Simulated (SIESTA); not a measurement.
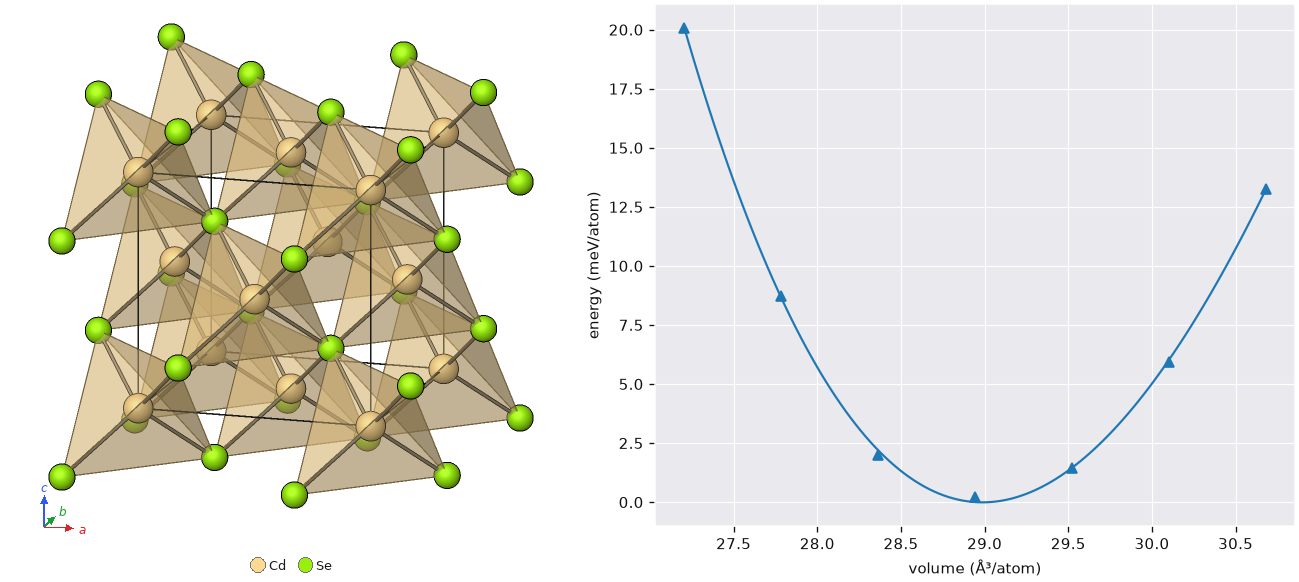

The plot gives the computed energy against volume for CdSe, space group F-43m (No. 216). The conventional cell is drawn beside the plot.

Structure:
```xyz
2
Lattice="0.0000 3.0703 3.0703 3.0703 0.0000 3.0703 3.0703 3.0703 0.0000" Properties=species:S:1:pos:R:3 pbc="T T T"
Cd    0.0000    0.0000    0.0000
Se    1.5351    1.5351    1.5351
```

Computed with SIESTA 5.4.2: DFT in numerical atomic orbitals with pseudopotentials, no spin polarisation; energies at scaled volumes of the given cell, shape and fractions fixed, counted from the fit's minimum, third-order Birch-Murnaghan fit. Level: RPBE with D4.

- k mesh: 8×8×8
- occupations: Fermi–Dirac
- smearing width: 0.05 eV
- potentials: PseudoDojo 0.4 standard NC
- program settings: basis DZP, mesh cutoff 800 Ry

This calculation gives: equilibrium volume 28.99 Å³/atom and bulk modulus 49.8 GPa.

Now the level changes from RPBE with D4 to PBE with D4. The second calculation uses k mesh 8×8×8. Predict the effect.

The equilibrium volume hardly changes (28.99 and 28.97 Å³/atom) and the bulk modulus rises from 49.8 to 51.8 GPa (+4.0 %).

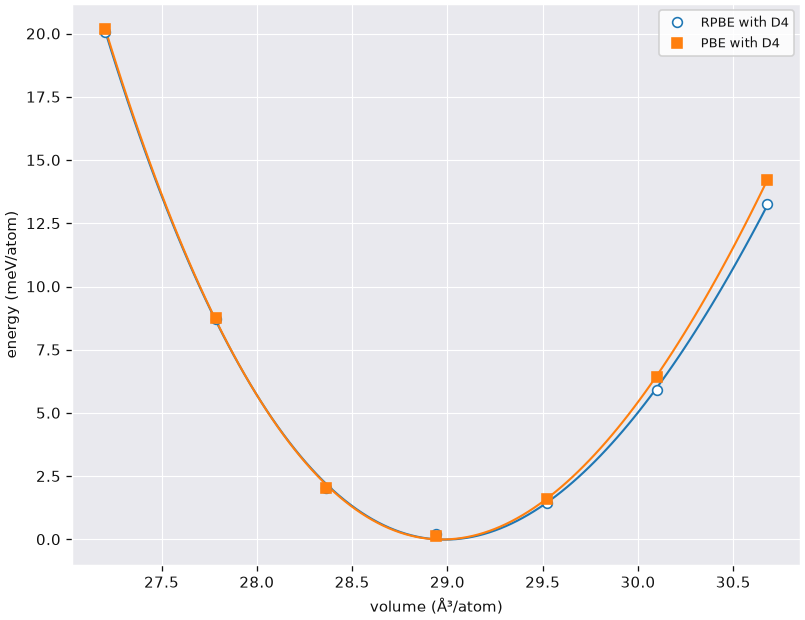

The two results together.

V0 and the bulk modulus come from third-order Birch–Murnaghan fits.

Wall time of the runs with 2 atoms in the input: RPBE+D4 equation of state, 2.2 min on one thread of Arm Neoverse V2; PBE+D4 equation of state, 2.6 min on one thread of Arm Neoverse V1. The times give a sense of scale, and aren't a controlled comparison. The hosts were shared, so the times are rough.
